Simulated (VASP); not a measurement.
# The band structure of Ga₂O₃, by element

Ga₂O₃, trigonal, space group R3̄c (No. 167), with a = 5.035 Å and c = 13.526 Å. Calculated in VASP with the rev-vdW-DF2 functional (7 × 7 × 7 k-points). The size of the dots shows how much of each state lies on each element, as shares of the weight projected on atoms.

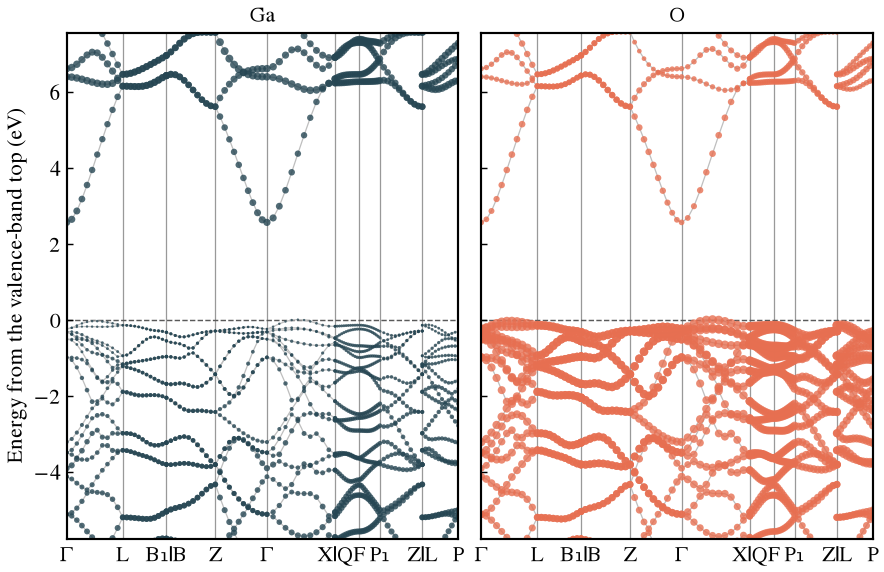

At the valence-band top, between Γ and X (about 45 % of the way from Γ), 93 % of the weight lies on O and 7 % on Ga. At the conduction-band bottom, at Γ, 62 % of the weight lies on Ga and 38 % on O. Along this path the valence-band top lies between Γ and X (about 45 % of the way from Γ) and the conduction-band bottom at Γ. The gap between them is 2.56 eV and indirect; the smallest vertical gap is 2.81 eV, at Γ.

Measured cost: 6 min on 8 MPI ranks of AMD EPYC 7R43 (Zen 3), shared host (VASP, SCF and bands, rev-vdW-DF2, Ga2O3, 10 atoms, k-mesh 7×7×7, cutoff 520 eV).
